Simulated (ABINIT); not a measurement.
# Run report: Ta, single-point calculation

System: Ta (Fm-3m, 1 atom in the cell).
Method: Kohn-Sham DFT of a periodic cell, PBEsol, PseudoDojo NC SR PBEsol v0.4.1 standard, no spin polarisation (ABINIT 10.8.3).

The structure derives from an entry of the Crystallography Open Database.

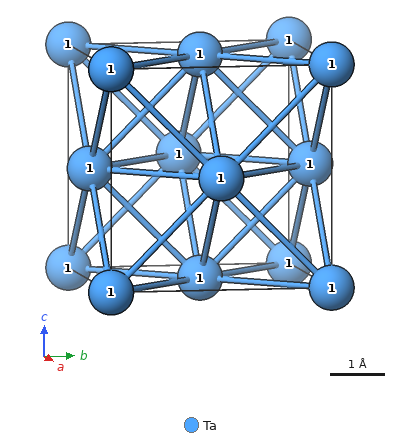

**Figure 1.** The structure (ball-and-stick view of the cell 4 times as large as that of the calculation, set on its symmetry axes, seen slightly off an axis; atoms are numbered from 1 in the order of the input). An atom can appear more than once, as a periodic image.

The input
```
# Pseudopotentials
pp_dirpath "./"
pseudos "Ta.upf"

# Structure
acell 3*1.0 Angstrom
rprim
     0.0000000000     2.0934229300     2.0934229300
     2.0934229300     0.0000000000     2.0934229300
     2.0934229300     2.0934229300     0.0000000000
ntypat 1
znucl 73
natom 1
typat 1
xcart
     0.0000000000     0.0000000000     0.0000000000 Angstrom
chkprim 0
chksymtnons 0
tolsym 1.0e-6

# Plane-wave basis
ecut 789.130201 eV

# k points
kptopt 1
ngkpt 8 8 8
nshiftk 1
shiftk 0.0 0.0 0.0

# Exchange and correlation
ixc -116133

# Bands and occupations
nband 11
occopt 3
tsmear 0.00183747

# SCF cycle
nstep 100
tolvrs 1.0e-10

# Output
iomode 3
prtwf 0
prtden 0
prteig 0
prtebands 0
enunit 2
```

Hardware: 4 threads of Intel Xeon (Sapphire Rapids), 32 GiB of memory available, shared host.

Launched with:
```bash
mpirun --bind-to none -np 4 abinit run.abi > log 2>&1
```

Output
```
.Version 10.8.3 of ABINIT
 Symmetries : space group Fm -3 m (#225); Bravais cF (face-center cubic)
================================================================================
 Values of the parameters that define the memory need of the present run
     intxc =       0    ionmov =       0      iscf =       7    lmnmax =       8
     lnmax =       8     mgfft =      30  mpssoang =       4    mqgrid =    3001
     natom =       1  nloc_mem =       1    nspden =       1   nspinor =       1
    nsppol =       1      nsym =      48    n1xccc =    2501    ntypat =       1
    occopt =       3   xclevel =       2
       mpw =         938          nfft =       27000          nkpt =          29
================================================================================
================================================================================

--------------------------------------------------------------------------------
------------- Echo of variables that govern the present computation ------------
--------------------------------------------------------------------------------
 -outvars: echo values of preprocessed input variables --------
            acell      1.8897261259E+00  1.8897261259E+00  1.8897261259E+00 Bohr
              amu      1.80947900E+02
          chkprim           0
      chksymtnons           0
             ecut      2.90000000E+01 Hartree
           enunit           2
              ixc     -116133
         kptrlatt        8    0    0      0    8    0      0    0    8
          kptrlen      4.47569856E+01
            natom           1
            nband          11
            ngfft          30      30      30
             nkpt          29
            nstep         100
             nsym          48
           ntypat           1
           occopt           3
           prtden           0
        prtebands           0
           prteig           0
            prtwf           0
            rprim      0.0000000000E+00  2.0934229300E+00  2.0934229300E+00
                       2.0934229300E+00  0.0000000000E+00  2.0934229300E+00
                       2.0934229300E+00  2.0934229300E+00  0.0000000000E+00
          spgroup         225
           tolsym      1.00000000E-06
           tolvrs      1.00000000E-10
           tsmear      1.83747000E-03 Hartree
            typat      1
            znucl       73.00000

================================================================================

 chkinp: Checking input parameters for consistency.

================================================================================
== DATASET  1 ==================================================================

--- !DatasetInfo
iteration_state: {dtset: 1, }
dimensions: {natom: 1, nkpt: 29, mband: 11, nsppol: 1, nspinor: 1, nspden: 1, mpw: 938, }
cutoff_energies: {ecut:  29.0, pawecutdg:  -1.0, }
electrons: {nelect:   1.30000000E+01, charge:   0.00000000E+00, occopt:   3.00000000E+00, tsmear:   1.83747000E-03, }
meta: {optdriver: 0, ionmov: 0, optcell: 0, iscf: 7, paral_kgb: 0, }
...

 Real(R)+Recip(G) space primitive vectors, cartesian coordinates (Bohr,Bohr^-1):
 R(1)=  0.0000000  3.9559960  3.9559960  G(1)= -0.1263904  0.1263904  0.1263904
 R(2)=  3.9559960  0.0000000  3.9559960  G(2)=  0.1263904 -0.1263904  0.1263904
 R(3)=  3.9559960  3.9559960  0.0000000  G(3)=  0.1263904  0.1263904 -0.1263904
 Unit cell volume ucvol=  1.2382192E+02 bohr^3
 Angles (23,13,12)=  6.00000000E+01  6.00000000E+01  6.00000000E+01 degrees

 getcut: wavevector=  0.0000  0.0000  0.0000  ngfft=  30  30  30
         ecut(hartree)=     29.000   => boxcut(ratio)=   2.21446

 getcut : COMMENT -
  Note that boxcut > 2.2 ; recall that boxcut=Gcut(box)/Gcut(sphere) = 2
  is sufficient for exact treatment of convolution.
  Such a large boxcut is a waste : you could raise ecut
  e.g. ecut=   35.552866 Hartrees makes boxcut=2

--- Pseudopotential description ------------------------------------------------
- pspini: atom type   1  psp file is ./Ta.upf
12 -116133 3 -1 1432                          pspcod,pspxc,lmax,lloc,mmax
     nproj     2     2     2     2

   2.82201481E+02                                ecore*ucvol(ha*bohr**3)
--------------------------------------------------------------------------------

================================================================================

--- !BeginCycle
iteration_state: {dtset: 1, }
solver: {iscf: 7, nstep: 100, nline: 4, wfoptalg: 0, }
tolerances: {tolvrs: 1.00E-10, }
...

     iter   Etot(hartree)      deltaE(h)  residm     vres2
 ETOT  1  -65.051023579151    -6.505E+01 1.095E-01 2.115E+01
 ETOT  2  -65.071207997471    -2.018E-02 5.004E-03 1.182E+00
 ETOT  3  -65.071447972635    -2.400E-04 2.481E-03 2.477E-04
 ETOT  4  -65.071448043176    -7.054E-08 1.210E-03 4.482E-06
 ETOT  5  -65.071448043931    -7.555E-10 4.122E-04 1.818E-08
 ETOT  6  -65.071448043934    -2.558E-12 3.643E-04 5.522E-12

 At SCF step    6       vres2   =  5.52E-12 < tolvrs=  1.00E-10 =>converged.

 Cartesian components of stress tensor (hartree/bohr^3)
  sigma(1 1)=  5.12763256E-07  sigma(3 2)=  0.00000000E+00
  sigma(2 2)=  5.12763256E-07  sigma(3 1)=  0.00000000E+00
  sigma(3 3)=  5.12763256E-07  sigma(2 1)=  0.00000000E+00

--- !ResultsGS
iteration_state: {dtset: 1, }
comment   : Summary of ground state results
lattice_vectors:
- [  0.0000000,   3.9559960,   3.9559960, ]
- [  3.9559960,   0.0000000,   3.9559960, ]
- [  3.9559960,   3.9559960,   0.0000000, ]
lattice_lengths: [   5.59462,    5.59462,    5.59462, ]
lattice_angles: [ 60.000,  60.000,  60.000, ] # degrees, (23, 13, 12)
lattice_volume:   1.2382192E+02
convergence: {deltae: -2.558E-12, res2:  5.522E-12, residm:  3.643E-04, diffor: null, }
etotal    :  -6.50714480E+01
entropy   :   0.00000000E+00
fermie    :   4.94847325E-01
cartesian_stress_tensor: # hartree/bohr^3
- [  5.12763256E-07,   0.00000000E+00,   0.00000000E+00, ]
- [  0.00000000E+00,   5.12763256E-07,   0.00000000E+00, ]
- [  0.00000000E+00,   0.00000000E+00,   5.12763256E-07, ]
pressure_GPa:  -1.5086E-02
xred      :
- [  0.0000E+00,   0.0000E+00,   0.0000E+00, Ta]
cartesian_forces: # hartree/bohr
- [ -0.00000000E+00,  -0.00000000E+00,  -0.00000000E+00, ]
force_length_stats: {min:   0.00000000E+00, max:   0.00000000E+00, mean:   0.00000000E+00, }
...

 Integrated electronic density in atomic spheres:
 ------------------------------------------------
 Atom  Sphere_radius  Integrated_density
    1        2.00000          9.25398016
================================================================================

 ----iterations are completed or convergence reached----

 Mean square residual over all n,k,spin=   24.760E-07; max=  36.425E-05
 reduced coordinates (array xred) for    1 atoms
       0.000000000000      0.000000000000      0.000000000000
 rms dE/dt=  0.0000E+00; max dE/dt=  0.0000E+00; dE/dt below (all hartree)
    1       0.000000000000      0.000000000000      0.000000000000

 cartesian coordinates (angstrom) at end:
    1      0.00000000000000     0.00000000000000     0.00000000000000

 cartesian forces (hartree/bohr) at end:
    1     -0.00000000000000    -0.00000000000000    -0.00000000000000
 frms,max,avg= 0.0000000E+00 0.0000000E+00   0.000E+00  0.000E+00  0.000E+00 h/b

 cartesian forces (eV/Angstrom) at end:
    1     -0.00000000000000    -0.00000000000000    -0.00000000000000
 frms,max,avg= 0.0000000E+00 0.0000000E+00   0.000E+00  0.000E+00  0.000E+00 e/A
 length scales=  1.889726125908  1.889726125908  1.889726125908 bohr
              =  1.000000000000  1.000000000000  1.000000000000 angstroms
 Fermi (or HOMO) energy (hartree) =   0.49485   Average Vxc (hartree)=  -0.48292
 Eigenvalues (hartree) for nkpt=  29  k points:
 kpt#   1, nband= 11, wtk=  0.00195, kpt=  0.0000  0.0000  0.0000 (reduced coord)
  -1.98665   -0.73497   -0.73497   -0.73497    0.19385    0.51172    0.51172    0.51172
   0.62501    0.62501    0.94522
      occupation numbers for kpt#   1
   2.00000    2.00000    2.00000    2.00000    2.00000    0.00021    0.00021    0.00021
   0.00000    0.00000    0.00000
 prteigrs : prtvol=0 or 1, do not print more k-points.

 Fermi (or HOMO) energy (eV) =  13.46548   Average Vxc (eV)= -13.14097
 Eigenvalues (   eV  ) for nkpt=  29  k points:
 kpt#   1, nband= 11, wtk=  0.00195, kpt=  0.0000  0.0000  0.0000 (reduced coord)
 -54.05959  -19.99957  -19.99957  -19.99957    5.27503   13.92448   13.92448   13.92448
  17.00738   17.00738   25.72080
 prteigrs : prtvol=0 or 1, do not print more k-points.

--- !EnergyTerms
iteration_state     : {dtset: 1, }
comment             : Components of total free energy in Hartree
kinetic             :  1.71097462749949E+01
hartree             :  7.42492812615389E+00
xc                  : -1.46894737472475E+01
Ewald energy        : -4.89662837032817E+01
psp_core            :  2.27909149126615E+00
local_psp           : -3.27851552636344E+01
non_local_psp       :  4.55628898628270E+00
internal            : -6.50708578354660E+01
'-kT*entropy'       : -5.90208468046885E-04
total_energy        : -6.50714480439340E+01
total_energy_eV     : -1.77068430630877E+03
band_energy         : -6.43953603577130E+00
...

 Cartesian components of stress tensor (hartree/bohr^3)
  sigma(1 1)=  5.12763256E-07  sigma(3 2)=  0.00000000E+00
  sigma(2 2)=  5.12763256E-07  sigma(3 1)=  0.00000000E+00
  sigma(3 3)=  5.12763256E-07  sigma(2 1)=  0.00000000E+00

-Cartesian components of stress tensor (GPa)         [Pressure= -1.5086E-02 GPa]
- sigma(1 1)=  1.50860158E-02  sigma(3 2)=  0.00000000E+00
- sigma(2 2)=  1.50860158E-02  sigma(3 1)=  0.00000000E+00
- sigma(3 3)=  1.50860158E-02  sigma(2 1)=  0.00000000E+00

== END DATASET(S) ==============================================================
================================================================================

 -outvars: echo values of variables after computation  --------
            acell      1.8897261259E+00  1.8897261259E+00  1.8897261259E+00 Bohr
           etotal     -6.5071448044E+01
            fcart     -0.0000000000E+00 -0.0000000000E+00 -0.0000000000E+00
            rprim      0.0000000000E+00  2.0934229300E+00  2.0934229300E+00
                       2.0934229300E+00  0.0000000000E+00  2.0934229300E+00
                       2.0934229300E+00  2.0934229300E+00  0.0000000000E+00
           strten      5.1276325636E-07  5.1276325634E-07  5.1276325636E-07
                       0.0000000000E+00  0.0000000000E+00  0.0000000000E+00
 Calculation completed.
```

Key numbers

- outcome: converged
- space group (tolerance 0.01 Å): Fm-3m (225)
- electrons treated: 13
- free energy: −1770.6843 eV
- Fermi energy: 13.465 eV
- gap on the k-point mesh: none (metallic)
- pressure: −0.02 GPa
- largest force (length of the vector): under 0.001 eV/Å
- wall time: 3 s (CPU time 11 s)
- peak memory: 0.28 GiB

Spin–orbit coupling is left out, which matters for Ta.
